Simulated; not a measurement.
System: HfO₂, space group P4_2/nmc (No. 137).

The given structure:
```
CELL_PARAMETERS angstrom
3.57669 0.00000 0.00000
0.00000 3.57669 0.00000
0.00000 0.00000 5.04616
ATOMIC_POSITIONS crystal
Hf 0.50000 0.50000 0.50000
Hf 0.00000 0.00000 0.00000
O 0.00000 0.50000 0.70596
O 0.50000 0.00000 0.79404
O 0.50000 0.00000 0.29404
O 0.00000 0.50000 0.20596
```

Method: Born effective charges by linear response at the zone centre, in units of the proton charge, Cartesian axes of the given cell; DFT, r2SCAN, plane waves, PAW. Level: r2SCAN, no spin polarisation.

periodic directions 3; potentials PAW; wave cutoff 500 eV; k mesh 6×6×4.

Describe the result: the mean Born effective charge of each atom. The cases: Hf 1; Hf 2; O 1; O 2; O 3; O 4.

Hf 1 and Hf 2 share the largest size, 5.33 e, and the charges add up to 0.00 e. O 1, O 2, O 3 and O 4 are equally anisotropic; for O 1: its diagonal components run from −3.35 to −2.21 e.

| atom | mean Born effective charge (e) | Born charge xx (e) | Born charge zz (e) |
| --- | --- | --- | --- |
| Hf 1 | 5.33 | 5.553 | 4.882 |
| Hf 2 | 5.33 | 5.553 | 4.882 |
| O 1 | −2.66 | −3.347 | −2.441 |
| O 2 | −2.66 | −3.347 | −2.441 |
| O 3 | −2.66 | −2.206 | −2.441 |
| O 4 | −2.66 | −2.206 | −2.441 |

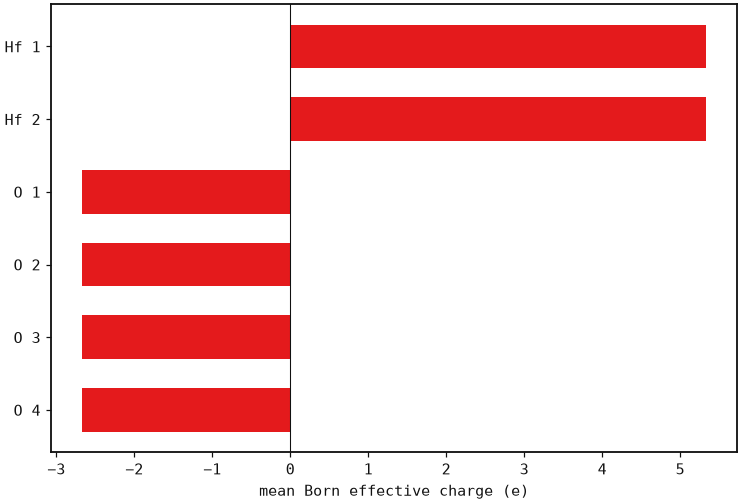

Limits of the calculation: empty bands loosely converged; reference bands not vouched for.

Run time: the run behind this (6 atoms in its input) took 51 s on one NVIDIA H100 GPU, with 2 threads of AMD EPYC 7R13 (Zen 3). The host was shared with other jobs. The program was a development build.
